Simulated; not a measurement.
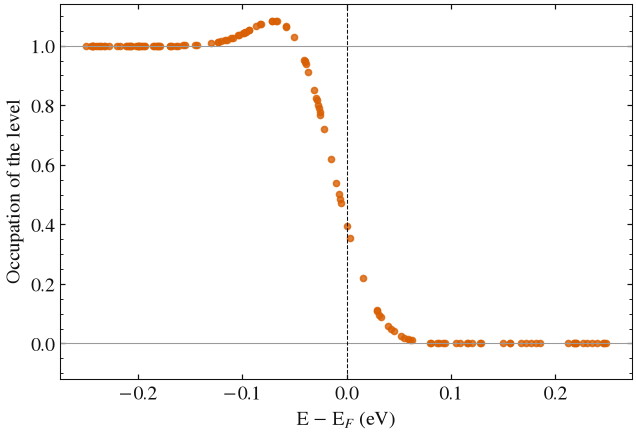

Occupations of the one-electron levels of the k mesh against their energy, from a run on Pt, space group P6_3/mmc, 2 atoms in the cell, with the program.

### Name the smearing function and its width.

cold (Marzari-Vanderbilt) smearing with a width of 0.05 eV. The occupations overshoot 1 below the Fermi level (up to 1.08) but never turn negative, and they are not symmetric about it.

Timing: the run behind this (2 atoms in its input) took 13 s of wall time on one thread of Arm Neoverse V2. The host was shared with other jobs. The program was a development build.
